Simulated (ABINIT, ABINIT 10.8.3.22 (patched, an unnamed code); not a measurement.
# How the form of the self-energy moves the gap of Diamond (Fd-3m, 2 atoms a cell)

Wanted: the gap of Diamond (Fd-3m, 2 atoms a cell) under several approximations, with cost.

Calculated with ABINIT 10.8.3.22 (patched build); LDA and many-body steps on it, plane waves.

**The experiments to reproduce.**

- Gap 5.5 eV: band gap, experimental literature value; bulk crystal (quoted in “Fermi level pinning by defects can explain the large reported carbon 1s binding energy variations in diamond”, 2019, arxiv:1902.02958).

- Gap 5.47 eV: experimental band gap used as input; bulk crystal (quoted in “Enhanced Electron Emission Performance and Air‐Surface Stability in ScO‐Terminated Diamond for Thermionic Energy Converters”, 2024, pmc:11600692).

Most raw output is cut from this account.

## 1. Set-up

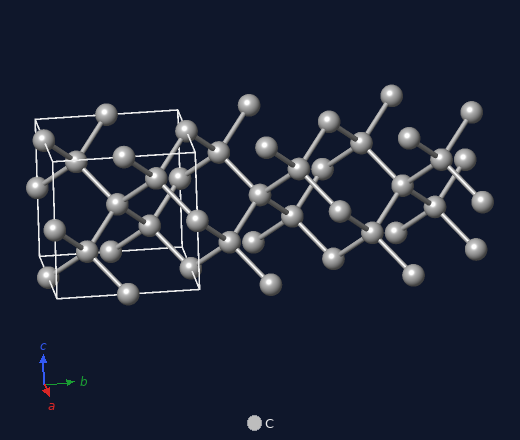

The starting structure, seen slightly off an axis (carbon light grey). 1×3×1 cells are drawn. This picture shows the conventional cell, with its axes. Some periodic images of atoms are drawn too.

The cell and positions come from the Crystallography Open Database and are kept as given unless a step says otherwise.

## 2. Empty states on the mesh, 6×6×6 mesh, 82 bands

This step: ABINIT 10.8.3.22 (patched build); DFT, LDA, plane waves, norm-conserving pseudopotentials.

The sums over transitions need many empty states on a uniform mesh; this step solves for them.

File run.abi:

```
acell 3*1.0 Angstrom
rprim 
  -0.000000000000 1.783370000000 1.783370000000
  1.783370000000 -0.000000000000 1.783370000000
  1.783370000000 1.783370000000 0.000000000000
ntypat 1
znucl 6
natom 2
typat 1 1
xred 
  -0.000000000000 0.000000000000 0.000000000000
  0.250000000000 0.250000000000 0.250000000000
pp_dirpath "pseudos"
pseudos "C.upf"
ecut 37
ngkpt 6 6 6
nshiftk 1
shiftk 0 0 0
kptopt 1
chksymbreak 0
iscf -2
irdden 1
istwfk *1
nband 82
nbdbuf 6
tolwfr 1e-09
nstep 60
prtvol 0
indata_prefix "in"
outdata_prefix "out"
tmpdata_prefix "tmp"
```

Command:

```console
> abinit run.abi > log
```

Elapsed: 17 s, on 1 MPI rank of Arm Neoverse V2, shared host; peak memory 0.07 GiB.

Numbers from this step:

```yaml
gap: 4.162 eV
k_of_the_valence_top: 0, 0, 0
k_of_the_conduction_bottom: 0.3333, 0.3333, 0
least_direct_gap: 5.561 eV
k_points_computed: 16
lowest_point_of_the_top_converged_band_above_the_valence_top: 175.9665 eV
```

On this mesh the gap is 4.162 eV.

The density comes from a self-consistent run that is not shown.

## 3. Screening, 6×6×6 mesh, 33 bands, screening to 141.5 eV

The RPA dielectric matrix is built and inverted for each q.

This step: RPA screening on LDA, plane waves, norm-conserving pseudopotentials.

Changes to run.abi since step 2:

```diff
@@ -20,10 +20,11 @@
 chksymbreak 0
-iscf -2
-irdden 1
 istwfk *1
-nband 82
-nbdbuf 6
-tolwfr 1e-09
-nstep 60
-prtvol 0
+occopt 1
+irdwfk 1
+optdriver 3
+nband 33
+ecuteps 5.2
+inclvkb 2
+awtr 1
+symchi 1
 indata_prefix "in"
```

Command:

```console
> abinit run.abi > log
```

Elapsed: 12 s, on 1 MPI rank; peak memory 0.13 GiB.

Numbers from this step:

| Item | Value |
| --- | --- |
| ε∞ with local fields, on this mesh, along the program's q direction | 5.847 |
| the same without local fields | 6.223 |
| plasma frequency | 31.18 eV |
| plane waves in the screening matrix | 51 |

Local fields lower ε∞ by 6 %. On a Γ-centred mesh this coarse the value itself is usually too large, while a short band sum pulls it down.

## 4. G0W0, Godby-Needs plasmon pole

The self-energy is evaluated for the states that the input lists, and the levels follow from it, in one-shot runs by the linearised quasiparticle equation.

This step: G0W0 on LDA, plane waves, norm-conserving pseudopotentials.

Changes to run.abi since step 3:

```diff
@@ -23,8 +23,17 @@
 irdwfk 1
-optdriver 3
+optdriver 4
 nband 33
+gwcalctyp 0
+ecutsigx 37
+symsigma 1
+nkptgw 2
+kptgw 
+  0.0000000000 0.0000000000 0.0000000000
+  0.3333333333 0.3333333333 0.0000000000
+bdgw 
+  2 7
+  3 6
 ecuteps 5.2
-inclvkb 2
-awtr 1
-symchi 1
+irdscr 1
+ppmodel 1
 indata_prefix "in"
```

Command:

```console
> abinit run.abi > log
```

Elapsed: 2.7 s, on 1 MPI rank; peak memory 0.14 GiB.

This step gave:

- G0W0 gap on the points computed: 5.519 eV
- starting gap on the mesh: 4.162 eV
- k of the valence top: 0, 0, 0
- k of the conduction bottom: 0.3333, 0.3333, 0
- Z at the valence top: 0.832
- Z at the conduction bottom: 0.841
- least direct G0W0 gap on the computed points: 7.289 eV

The gap on the mesh goes from 4.16 eV to 5.52 eV, a correction of +1.36 eV.

## 5. G0W0, Engel-Farid plasmon pole

Changes to run.abi since step 4:

```diff
@@ -37,3 +37,3 @@
 irdscr 1
-ppmodel 1
+ppmodel 4
 indata_prefix "in"
```

Command:

```console
> abinit run.abi > log
```

Wall time 2.1 s (1 MPI rank); peak memory 0.14 GiB.

Numbers from this step:

```
G0W0 gap on the points computed              : 5.578 eV
starting gap on the mesh                     : 4.162 eV
k of the valence top                         : 0, 0, 0
k of the conduction bottom                   : 0.3333, 0.3333, 0
Z at the valence top                         : 0.843
Z at the conduction bottom                   : 0.853
least direct G0W0 gap on the computed points : 7.368 eV
```

Against G0W0 in ABINIT (6×6×6 mesh, 33 bands, screening to 141.5 eV, Godby-Needs plasmon pole), the gap moves by +0.059 eV.

## 6. G0W0, von der Linden-Horsch plasmon pole

Changes to run.abi since step 5:

```diff
@@ -37,3 +37,3 @@
 irdscr 1
-ppmodel 4
+ppmodel 3
 indata_prefix "in"
```

Command:

```console
> abinit run.abi > log
```

Run time: 2.1 s. Hardware: 1 MPI rank; peak memory 0.14 GiB.

This step gave:

| Property | Result |
| --- | --- |
| G0W0 gap on the points computed | 5.541 eV |
| starting gap on the mesh | 4.162 eV |
| k of the valence top | 0, 0, 0 |
| k of the conduction bottom | 0.3333, 0.3333, 0 |
| least direct G0W0 gap on the computed points | 7.357 eV |

Against G0W0 in ABINIT (6×6×6 mesh, 33 bands, screening to 141.5 eV, Godby-Needs plasmon pole), the gap moves by +0.022 eV.

## 7. One-shot COHSEX

This step: one-shot COHSEX on LDA, plane waves, norm-conserving pseudopotentials.

Changes to run.abi since step 6:

```diff
@@ -25,3 +25,3 @@
 nband 33
-gwcalctyp 0
+gwcalctyp 7
 ecutsigx 37
@@ -37,3 +37,2 @@
 irdscr 1
-ppmodel 3
 indata_prefix "in"
```

Command:

```console
> abinit run.abi > log
```

Elapsed: 1.4 s, on 1 MPI rank; peak memory 0.13 GiB.

This step gave:

```yaml
quasiparticle_gap_on_the_points_computed: 6.324 eV
starting_gap_on_the_mesh: 4.162 eV
k_of_the_valence_top: 0, 0, 0
k_of_the_conduction_bottom: 0.3333, 0.3333, 0
least_direct_quasiparticle_gap_on_the_computed_points: 7.904 eV
```

Against G0W0 in ABINIT (6×6×6 mesh, 33 bands, screening to 141.5 eV, Godby-Needs plasmon pole), the gap moves by +0.805 eV.

## 8. One-shot Hartree-Fock

This step: one-shot Hartree-Fock on LDA, plane waves, norm-conserving pseudopotentials.

Changes to run.abi since step 7:

```diff
@@ -24,4 +24,4 @@
 optdriver 4
-nband 33
-gwcalctyp 7
+nband 8
+gwcalctyp 5
 ecutsigx 37
@@ -35,4 +35,4 @@
   3 6
-ecuteps 5.2
-irdscr 1
+ixc_sigma 40
+fftgw 31
 indata_prefix "in"
```

Command:

```console
> abinit run.abi > log
```

Wall time 1.3 s (1 MPI rank); peak memory 0.13 GiB.

Numbers from this step:

- quasiparticle gap on the points computed: 12.25 eV
- starting gap on the mesh: 4.162 eV
- k of the valence top: 0, 0, 0
- k of the conduction bottom: 0.3333, 0.3333, 0
- least direct quasiparticle gap on the computed points: 14.18 eV

Against G0W0 in ABINIT (6×6×6 mesh, 33 bands, screening to 141.5 eV, Godby-Needs plasmon pole), the gap moves by +6.731 eV.

## 9. Screening, 6×6×6 mesh, 33 bands, screening to 141.5 eV

This step: RPA screening on LDA, plane waves, norm-conserving pseudopotentials.

Changes to run.abi since step 8:

```diff
@@ -23,16 +23,14 @@
 irdwfk 1
-optdriver 4
-nband 8
-gwcalctyp 5
-ecutsigx 37
-symsigma 1
-nkptgw 2
-kptgw 
-  0.0000000000 0.0000000000 0.0000000000
-  0.3333333333 0.3333333333 0.0000000000
-bdgw 
-  2 7
-  3 6
-ixc_sigma 40
-fftgw 31
+optdriver 3
+nband 33
+ecuteps 5.2
+inclvkb 2
+awtr 1
+symchi 1
+gwcalctyp 2
+nfreqre 16
+freqremax 40 eV
+nfreqim 8
+spmeth 1
+nomegasf 120
 indata_prefix "in"
```

Command:

```console
> abinit run.abi > log
```

Wall time 14 s (1 MPI rank); peak memory 0.14 GiB.

Numbers from this step:

```
ε∞ with local fields, on this mesh, along the program's q direction : 5.861
the same without local fields                                       : 6.239
plasma frequency                                                    : 31.18 eV
plane waves in the screening matrix                                 : 51
```

## 10. G0W0, contour deformation

This step: G0W0 on LDA, plane waves, norm-conserving pseudopotentials.

Changes to run.abi since step 9:

```diff
@@ -23,14 +23,16 @@
 irdwfk 1
-optdriver 3
+optdriver 4
 nband 33
+gwcalctyp 2
+ecutsigx 37
+symsigma 1
+nkptgw 2
+kptgw 
+  0.0000000000 0.0000000000 0.0000000000
+  0.3333333333 0.3333333333 0.0000000000
+bdgw 
+  2 7
+  3 6
 ecuteps 5.2
-inclvkb 2
-awtr 1
-symchi 1
-gwcalctyp 2
-nfreqre 16
-freqremax 40 eV
-nfreqim 8
-spmeth 1
-nomegasf 120
+irdscr 1
 indata_prefix "in"
```

Command:

```console
> abinit run.abi > log
```

The job ended after 2.4 s (1 MPI rank; peak memory 0.15 GiB).

Numbers from this step:

```
G0W0 gap on the points computed              : 5.538 eV
starting gap on the mesh                     : 4.162 eV
k of the valence top                         : 0, 0, 0
k of the conduction bottom                   : 0.3333, 0.3333, 0
least direct G0W0 gap on the computed points : 7.300 eV
```

Against G0W0 in ABINIT (6×6×6 mesh, 33 bands, screening to 141.5 eV, Godby-Needs plasmon pole), the gap moves by +0.019 eV.

## 11. Side by side

Times are wall times on 1 MPI rank of Arm Neoverse V2, shared host, good to a factor of about two. A run's time includes the screening step that it read.

| run | mesh | bands | screening cutoff (eV) | DFT gap (eV) | gap on the mesh (eV) | direct (eV) | ε∞ used | time |
| --- | --- | --- | --- | --- | --- | --- | --- | --- |
| G0W0, Godby-Needs plasmon pole | 6×6×6 | 33 | 141.5 | 4.162 | 5.519 | 7.289 | 5.85 | 15 s |
| G0W0, Engel-Farid plasmon pole | 6×6×6 | 33 | 141.5 | 4.162 | 5.578 | 7.368 | 5.85 | 14 s |
| G0W0, von der Linden-Horsch plasmon pole | 6×6×6 | 33 | 141.5 | 4.162 | 5.541 | 7.357 | 5.85 | 14 s |
| one-shot COHSEX | 6×6×6 | 33 | 141.5 | 4.162 | 6.324 | 7.904 | 5.85 | 13 s |
| one-shot Hartree-Fock | 6×6×6 | - | - | 4.162 | 12.250 | 14.181 | - | 1.3 s |
| G0W0, contour deformation | 6×6×6 | 33 | 141.5 | 4.162 | 5.538 | 7.300 | 5.86 | 17 s |

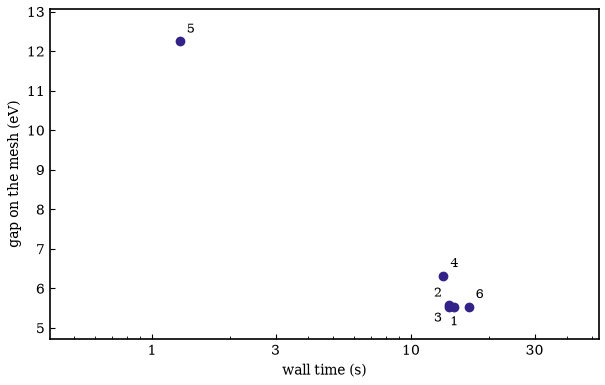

Result against wall time. Points are numbered: 1 G0W0, Godby-Needs plasmon ; 2 G0W0, Engel-Farid plasmon ; 3 G0W0, von der Linden-Horsc; 4 one-shot COHSEX; 5 one-shot Hartree-Fock; 6 G0W0, contour deformation.

## 12. Outcome

```json
{
 "G0W0, Godby-Needs plasmon pole": "5.519 eV",
 "G0W0, Engel-Farid plasmon pole": "5.578 eV",
 "G0W0, von der Linden-Horsch plasmon pole": "5.541 eV",
 "one-shot COHSEX": "6.324 eV",
 "one-shot Hartree-Fock": "12.250 eV",
 "G0W0, contour deformation": "5.538 eV",
 "known limits": "not at the basis limit; coarse k mesh"
}
```

What this shows: G0W0, Engel-Farid plasmon pole: +0.059 eV against G0W0, Godby-Needs plasmon pole. G0W0, von der Linden-Horsch plasmon pole: +0.022 eV against G0W0, Godby-Needs plasmon pole. One-shot COHSEX: +0.805 eV against G0W0, Godby-Needs plasmon pole. One-shot Hartree-Fock: +6.731 eV against G0W0, Godby-Needs plasmon pole. G0W0, contour deformation: +0.019 eV against G0W0, Godby-Needs plasmon pole. Bare exchange alone opens the gap to 12.25 eV; against G0W0, correlation takes back 6.73 eV. Static COHSEX lies above G0W0: it lacks the factor Z and overstates the Coulomb hole of the filled states. Against experiment, by G0W0, Godby-Needs plasmon pole: the gap of 5.52 eV lies +0.02 eV from the measured 5.5 eV (kind not stated, quoted 2019); the gap of 5.52 eV lies +0.05 eV from the measured 5.47 eV (kind not stated, quoted 2024). These are gaps on the mesh, at modest bands and cutoff. The calculation has static nuclei and no excitons; a measured gap holds zero-point and thermal motion, which mostly lowers it. Bands and cutoff are finite, so the gap is not at the basis limit. The miss can reach some tenths of an eV and take either sign; the mesh is an error of its own. In the G0W0 runs levels were corrected at 2 k points alone, so a gap called «on the mesh» is the least over those, and an edge elsewhere would be missed. The 6×6×6 mesh is coarse for this cell, which bears on the long-range parts of exchange and screening.

[Paths, hosts, dates, memory and timing lines, banners, echoed tables and standing remarks are left out of the program output.]

[Logs are printed without paths, hosts, clocks, repeated set-up lines and the standing remarks that a program may print on its own settings, such as how far it seeks lower states.]

[Runs of the session that timed out or met a known fault of the program may be left out.]

[Hosts, paths, dates, database ids (printed as entryN), source tags and the programs' standing remarks are cut or masked in the printed files.]

[G0W0 gaps are taken among the corrected bands and points alone; a level outside them can change the order at an edge.]

[Where the unnamed code stands beside ABINIT at settings called matched, ABINIT's density can come from a denser mesh and the files from another edition; pairs whose starting gaps differed by over 0.03 eV were left out, so agreement reads better than it is.]
